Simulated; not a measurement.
**Field-gradient calculation of NaSr$_{3}$IrO$_{6}$ (part 1 of 2)**

NaSr$_{3}$IrO$_{6}$ (C2/c, 22 atoms in the cell), computed with DFT PBE+U, scalar-relativistic, plane waves, PAW, Ueff = 2 eV on Ir d, spin-polarised.

The structure derives from an entry of the Crystallography Open Database. Figures and captions count atoms from 1; the log counts them from 0 in places.

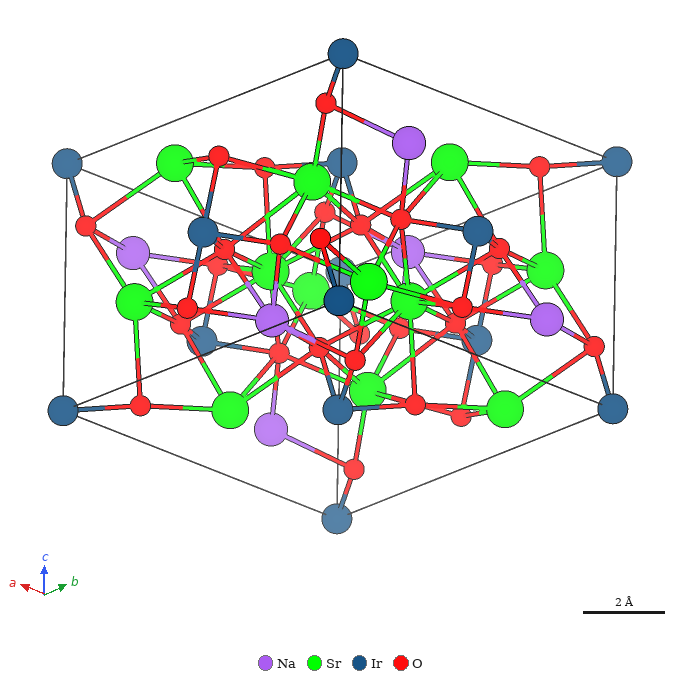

Fig. 1: The structure as given in the input (ball-and-stick view of the cell 2 times as large as that of the calculation, set on its symmetry axes, seen at an oblique angle).

**Input**
```yaml
crystal:
  lattice:
    - [4.8149838004, 2.7799322302, 3.841658988]
    - [-4.8834343856, 2.8137188509, 3.9028983666]
    - [-0.0049653142, -5.6360377467, 3.902898248]
  atoms:
    - { symbol: Na, position: [0.2500000027, 0.2443761437, 0.2556238479] }
    - { symbol: Na, position: [0.7499999973, 0.7556238563, 0.7443761521] }
    - { symbol: Sr, position: [0.8915656989, 0.6072229198, 0.2462018989] }
    - { symbol: Sr, position: [0.2500000123, 0.8935567787, 0.6064432302] }
    - { symbol: Sr, position: [0.6084342785, 0.2537980895, 0.8927770895] }
    - { symbol: Sr, position: [0.1084343011, 0.3927770802, 0.7537981011] }
    - { symbol: Sr, position: [0.7499999877, 0.1064432213, 0.3935567698] }
    - { symbol: Sr, position: [0.3915657215, 0.7462019105, 0.1072229105] }
    - { symbol: Ir, position: [0.0, 0.0, 0.0], spin: 0.86 }
    - { symbol: Ir, position: [0.5, 0.5, 0.5], spin: -0.86 }
    - { symbol: O, position: [0.2757070349, 0.0716096344, 0.9470219918] }
    - { symbol: O, position: [0.9461018373, 0.280907331, 0.0782932508] }
    - { symbol: O, position: [0.07605898, 0.9396414052, 0.281396654] }
    - { symbol: O, position: [0.5538981587, 0.4217067465, 0.2190926697] }
    - { symbol: O, position: [0.4239410222, 0.2186033456, 0.5603585918] }
    - { symbol: O, position: [0.2242929611, 0.5529780086, 0.4283903621] }
    - { symbol: O, position: [0.7242929651, 0.9283903656, 0.0529780082] }
    - { symbol: O, position: [0.0538981627, 0.719092669, 0.9217067492] }
    - { symbol: O, position: [0.92394102, 0.0603585948, 0.718603346] }
    - { symbol: O, position: [0.4461018413, 0.5782932535, 0.7809073303] }
    - { symbol: O, position: [0.5760589778, 0.7813966544, 0.4396414082] }
    - { symbol: O, position: [0.7757070389, 0.4470219914, 0.5716096379] }
basis:
  ecutwfc: 420
  ecutrho_ratio: 4
kpoints:
  mp_grid: { grid: [4, 4, 4] }
hamiltonian:
  xc: pbe
  hubbard: { sites: [{ species: Ir, l: d, u_eff: 2.0 }] }
  pseudopotentials: { kind: paw, frozen_core: stored }
scf:
  occupations: { method: gaussian, width: 0.05 }
  lower_state_search: "off"
output:
  forces: true
  stress: true
  eigenvalues: true
  populations: true
  hubbard: { sites: [{ species: Ir, l: d }] }
  efg:
    contact_densities: true
    quadrupole_moments_barn: { Na: 0.104, O: -0.02558, Ir: 0.751, Sr: 0.305 }
magnetization:
  spin_polarized: true
checkpoint:
  read: start.run
  write: ck
  compress: false
  write_wavefunctions: false
  write_every: 100000
```

Machine: 8 threads of Intel Xeon @ 2.70GHz, 189 GiB of memory available, shared host.

Launch command:
```bash
dft run input.yaml --threads 8 --pin off --max-ram 22528MiB --backend cpu --events-out ev --progress --plain --runs-dir out
```

**Log**
```
Na: projections on atomic orbitals take those of the free atom [He] 2s2 2p6 3s1, of charge +0.00 (hamiltonian.pseudopotentials.projection_atoms); the dataset's partial waves leave at most 1.8e-8 of an orbital's norm unspanned inside its sphere
Sr: projections on atomic orbitals take those of the free atom [Ar 3d10] 4s2 4p6 5s2, of charge +0.00 (hamiltonian.pseudopotentials.projection_atoms); the dataset's partial waves leave at most 2.8e-6 of an orbital's norm unspanned inside its sphere
Ir: projections on atomic orbitals take those of the free atom [Kr 4d10 4f14] 5s2 5p6 5d7 6s2, of charge +0.00 (hamiltonian.pseudopotentials.projection_atoms); the dataset's partial waves leave at most 8.4e-5 of an orbital's norm unspanned inside its sphere
O: projections on atomic orbitals take those of the free atom [He] 2s2 2p4, of charge +0.00 (hamiltonian.pseudopotentials.projection_atoms); the dataset's partial waves leave at most 1.9e-8 of an orbital's norm unspanned inside its sphere
Sr, Ir: output.efg is read without spin–orbit coupling, which moves field gradients at and beside such atoms by some per cent and up to a factor of two; PAW files take it under magnetization.noncollinear and magnetization.spin_orbit
Engine: dft, x86_64-unknown-linux-gnu
Pseudopotentials: kind: paw
Pseudopotential: Na, paw, valence charge 9, recommended cutoff 420 eV (normal), Na.paw
Pseudopotential: Sr, paw, valence charge 10, recommended cutoff 420 eV (normal), Sr.paw
Pseudopotential: Ir, paw, valence charge 17, recommended cutoff 420 eV (normal), Ir.paw
Pseudopotential: O, paw, valence charge 6, recommended cutoff 420 eV (normal), O.paw
Functional definition: PBE
  parameter kappa = 0.804
  parameter beta = 0.06672455060314922
  exchange = pbe_x(kappa = kappa, mu = beta*pi^2/3)
  correlation = pbe_c(beta = beta)
Crystal: 22 atoms, lattice volume = 317.510 Å³
Basis set: ecut = 420 eV, 6209 PW (Γ), exchange–correlation on 96×96×96 points (8 copies of the dense FFT grid, shifted against one another)
Bands: 115, of which v1, the nominal top of the filled ones, is band 92 counted from 1 (91 counted from 0)
Symmetry: 2 space group operations
Space group: P-1 (ITA 2), of the structure as read, at distance tolerance 6.8e-5 Å
Magnetic group: BNS 15.89 (UNI 96), of the structure as read, at distance tolerance 6.8e-5 Å
k-points: 36 of 64
Non-local potential: Na, projectors of the file, l = 0: 3, l = 1: 2, l = 2: 1
Non-local potential: Sr, projectors of the file, l = 0: 3, l = 1: 2, l = 2: 2
Non-local potential: Ir, projectors of the file, l = 0: 3, l = 1: 2, l = 2: 2, l = 3: 1
Non-local potential: O, projectors of the file, l = 0: 2, l = 1: 2, l = 2: 1
PAW form: soft (Blöchl's): semilocal exchange-correlation on the pseudo side does not see the compensation charge
PAW one-centre angular grid: Na, 110 points (default); XC on 64 Gauss nodes
PAW one-centre angular grid: Sr, 110 points (default); XC on 64 Gauss nodes
PAW one-centre angular grid: Ir, 590 points (default); XC on 64 Gauss nodes
PAW one-centre angular grid: O, 110 points (default); XC on 64 Gauss nodes
Initial density: read from a saved state, or passed on in memory by an earlier SCF of this step, an earlier step, the calling program or the single point that the run made first
Stability of the state it starts from, as read at its close in the collinear treatment: not read negative (Ritz values of 1 − χ₀K, real part plus size of imaginary part, from 1.0 to 4.8, by its mixing steps under the symmetry group of the SCF that read it); its run was given moments
Starting moments: Σ|m| = 1.72 μB on 2 of 22 sites; this step starts from the density that it was given
Initial wavefunctions: pseudopotential atomic-orbital guess
Functional: x = pbe(κ = 0.804, μ = 0.2195149727645171), c = pbe(β = 0.06672455060314922)
iter 1 solved again at ethr=6.05e-7 eV; its pass at ethr=3.10e-3 eV (dr2=1.11e-3 eV) is discarded
SCF iter   1: F=—  HF=-54930.998214 eV  |F-HF|=—  |Δ(HF+E_count)|=         —  Δρ=1.62e-6 (↑1.62e-6 ↓1.58e-6)  dr2=3.37e-8  dr2_m=4.54e-11  M=0.000 μB ∫|m|=3.867 μB  β_m=0.30  ethr=6.05e-7  ⟨swp⟩=6.3  Hψ=62137  notcnv=0  defer=4
eigensolver tolerance schedule: the retry pair's looser diagonalisation over-reported the residual by 33026.96 of it (diagonalisation noise at an unbounded share of the residual, at the tolerance the schedule requests for it); recorded, not acted on — ethr = c·dr2/N_el stays at c = 1.0e-1
preconditioner: auto → Resta (q_TF=auto, 2.491 Å⁻¹)  ε∞=4.0  [insulator: Δε(μ)=0.430 eV  Ē_g=14.845 eV  σ=0.050 eV  W_gap=1.00  n_scr=80 (ndim 8)  ℏωp=25.7 eV  f_vac=0.046  D(μ)=0.00/eV (n_scr^D=0)  ε∞_Penn≈4.0]
spin=Collinear: Resta preconditioning applied to the charge; magnetization (m = ρ↑ − ρ↓) channel mixes plain (no charge-response kernel on spin).
SCF iter   2: F=—  HF=-54930.997982 eV  |F-HF|=—  |Δ(HF+E_count)|=   2.32e-4  Δρ=9.85e-7 (↑9.85e-7 ↓9.76e-7)  dr2=1.01e-8  dr2_m=2.96e-11  M=0.000 μB ∫|m|=3.867 μB  β_m=0.25  ethr=1.83e-11  ⟨swp⟩=12.5  Hψ=48546  notcnv=0
SCF iter   3: F=-54930.997982 eV  HF=-54930.997982 eV  |F-HF|=2.60e-9  |Δ(HF+E_count)|=   1.66e-9  Δρ=5.36e-7 (↑5.36e-7 ↓5.30e-7)  dr2=3.09e-9  dr2_m=1.35e-11  M=0.000 μB ∫|m|=3.867 μB  ethr=5.49e-12  ⟨swp⟩=1.9  Hψ=17933  notcnv=0
SCF 1 converged in 3 iterations: F = -54930.997982 eV  dr2 = 3.09e-9
  greatest PAW one-centre occupation: 1.000 electrons in one spin orbital (limit 2), on the Ir atom at site 8 (counted from 0), in its partial waves of l = 0
SCF converged after 3 iterations
Magnetization: 0.0000 μB (92.0000 up, 92.0000 down)
Absolute magnetization: 3.8799 μB (∫|ρ↑−ρ↓|, with the PAW one-centre terms)
Spin contamination: 1.9351 ħ² per cell (⟨S²⟩ above its minimum at these occupations)
Per-site moments (μB) at R_I (Å): [(-1.0254942351719939e-9, 0.9853926914692587), (-1.0254941790657493e-9, 0.9853926914692587), (-0.0010039733499123413, 1.0465614271776116), (-2.571552064535421e-10, 1.0433398067925137), (0.0010039712173984952, 1.0465614109540142), (-0.0010039733499121837, 1.0465614271776116), (-2.571552191055475e-10, 1.0433398067925141), (0.0010039712173986757, 1.0465614109540136), (0.777501906697677, 0.8085323436498012), (-0.7775018962132739, 0.8085323452064961), (0.17445389256842905, 0.8085323436498012), (0.06143588229740721, 0.8382855425873494), (0.04428728216638386, 0.8407145706795673), (-0.061435815044072487, 0.8382855443207865), (-0.044287219343590936, 0.840714576569742), (-0.1744539798867973, 0.8085323452064961), (0.17445389256842916, 0.8085323436498013), (0.06143588229740717, 0.8382855425873491), (0.04428728216638382, 0.840714570679567), (-0.06143581504407245, 0.838285544320787), (-0.04428721934359087, 0.840714576569742), (-0.17445397988679728, 0.8085323452064961)]
Free energy (F): -54930.997982 eV
Harris-Foulkes:  -54930.997982 eV  (|F-HF|=2.60e-9)
Internal energy: -54930.997982 eV  (E = F + TS)
E sigma→0 (E₀):  -54930.997982 eV
Fermi energy:    9.487314 eV
--- Per-component energies (eV) ---
  E_band       = -1340.126653
  E_kinetic    = 5061.154825
  E_local      = -14768.297480  (includes V_loc(G=0)·N_el)
  E_nonlocal   = 2163.644764
  E_hartree    = 5116.429435
  E_xc         = -2548.086653
  E_vxc        = -2813.963771  (∫ρ·V_xc dr)
  E_hubbard    = 3.105469  (on-site DFT+U / exact-exchange correction)
  E_vhub       = -7.598140  (the Hubbard potential's part of the band-sum identity)
  E_paw        = -37032.335936  (= ΣΔE_a)
  E_vpaw       = -1207.959152  (= ΣTr[D̂ρ^β])
  E_aug_tail   = 0.029306  (compensation charges beyond the density's cutoff)
  E_ewald      = -12926.641712
  E_smearing   = -0.000000  (= −TS)
  E_closure    = 0.000000  (closes the sum)
  Σ components = -54930.997982   (vs F -54930.997982, Δ=0.00e0)
--- Forces (eV/Å), atoms counted from 1 ---
  atom   1  Na     0.00154893    -0.00268327     0.00000012
  atom   2  Na    -0.00154893     0.00268327    -0.00000012
  atom   3  Sr    -0.00086821     0.00112759    -0.00005325
  atom   4  Sr    -0.00118458     0.00205170    -0.00000055
  atom   5  Sr    -0.00054178     0.00131686     0.00005397
  atom   6  Sr     0.00086821    -0.00112759     0.00005325
  atom   7  Sr     0.00118458    -0.00205170     0.00000055
  atom   8  Sr     0.00054178    -0.00131686    -0.00005397
  atom   9  Ir     0.00000000     0.00000000     0.00000000
  atom  10  Ir     0.00000000     0.00000000     0.00000000
  atom  11  O      0.00009680    -0.00415612     0.00029464
  atom  12  O     -0.00093673     0.00232139     0.00323393
  atom  13  O      0.00123656     0.00038986    -0.00137028
  atom  14  O     -0.00154196     0.00197197    -0.00323409
  atom  15  O     -0.00095585    -0.00087633     0.00137017
  atom  16  O      0.00355158    -0.00216191    -0.00029408
  atom  17  O     -0.00009680     0.00415612    -0.00029464
  atom  18  O      0.00093673    -0.00232139    -0.00323393
  atom  19  O     -0.00123656    -0.00038986     0.00137028
  atom  20  O      0.00154196    -0.00197197     0.00323409
  atom  21  O      0.00095585     0.00087633    -0.00137017
  atom  22  O     -0.00355158     0.00216191     0.00029408
  max |Σ_I F_I| component: 8.67e-19 eV/Å
--- Stress (GPa, compression-positive) ---
        0.000178      -0.004932      -0.007661
       -0.004932       0.005873      -0.004423
       -0.007661      -0.004423       0.018807
  P = ⅓ Tr σ = 0.0083 GPa (0.083 kbar)
```

The run behind this (22 atoms in its input, 3 SCF iterations) needed 38 s (wall time) on 8 threads of Intel Xeon at 2.7 GHz. The machine was shared with other jobs. The program was a development build.
